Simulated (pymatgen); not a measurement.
# Simulated X-ray powder pattern of MgS

MgS is cubic, space group Fm3̄m (No. 225). This is a computed pattern, not a measured one: kinematic X-ray intensities for X-rays of 1 Å from 0° to 95°, with the atoms at rest and neutral spherical atoms. Lines under 0.5 % of the strongest are left out.

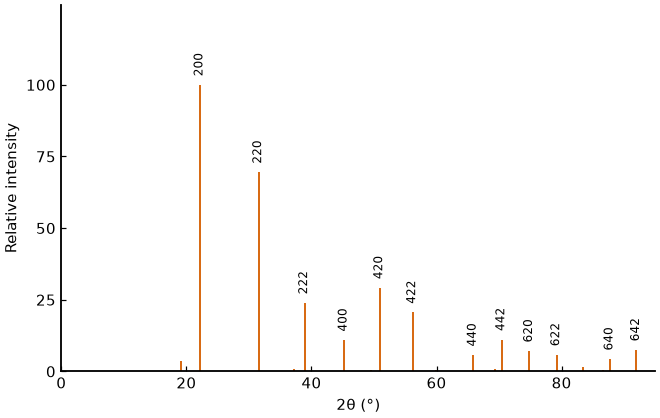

**What d belongs to the highest line, at 2θ = 22.16°?** d = λ / (2 sin θ) = 1.0000 / (2 × sin 11.080°) = 2.602 Å; the planes are (200).

**Where would the line at 50.90° stand with Cu Kα radiation (1.54184 Å)?** The spacing stays at 1.163 Å, so sin θ = 1.54184 / (2 × 1.163) = 0.6623 and 2θ = 83.0°.

**The line at 50.90° is (420). How long is the edge of the cubic cell?** a = d√20 = 1.163 × 4.472 = 5.21 Å.

The run (pymatgen, X-ray powder pattern, MgS) took 2.6 s on 1 thread of Arm Neoverse N1, shared host.
